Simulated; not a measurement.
# ε₂ of TlCl: PBE, r²SCAN and LDA compared

TlCl (space group Pm3̄m, No. 221), with a = 3.834 Å. The same cell was run with PBE, r²SCAN and LDA on 8 × 8 × 8 k-points, for independent particles. The plot shows ε₂.

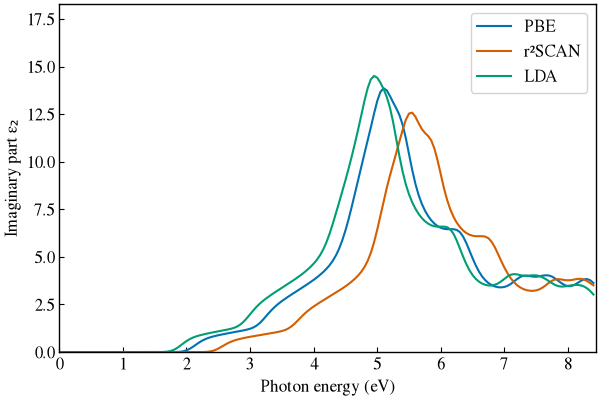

| functional | smallest vertical gap (eV) | ε∞ | one peak of ε₂ (eV) |
| --- | --- | --- | --- |
| PBE | 2.07 | 5.88 | 5.1 |
| r²SCAN | 2.50 | 5.25 | 5.5 |
| LDA | 1.86 | 6.28 | 5.0 |

r²SCAN opens the widest vertical gap, 2.50 eV, 0.64 eV more than LDA, and has the lowest ε∞. Moved up by 0.60 eV, the curve of LDA stays within 15 % of the tallest peak from that of r²SCAN. Small bumps can be left over from the k-mesh. Excitons are missing, so measured absorption is stronger near its onset. Local fields are left out. These functionals as a rule give too small a gap, while the missing spin–orbit coupling, sizeable for Tl, as a rule widens it.

Unless a measurement is named, the values are calculated.

What the underlying runs cost (SCF and optical response, TlCl, 2 atoms, k-mesh 6×6×6, dense mesh 8×8×8), all on 4 threads of Intel Xeon Platinum 8488C (Sapphire Rapids), shared host:

| level | cutoff | wall time |
| --- | --- | --- |
| PBE | 420 eV | 4.5 s |
| LDA | 420 eV | 4.5 s |
| r2SCAN | 500 eV | 6.9 s |
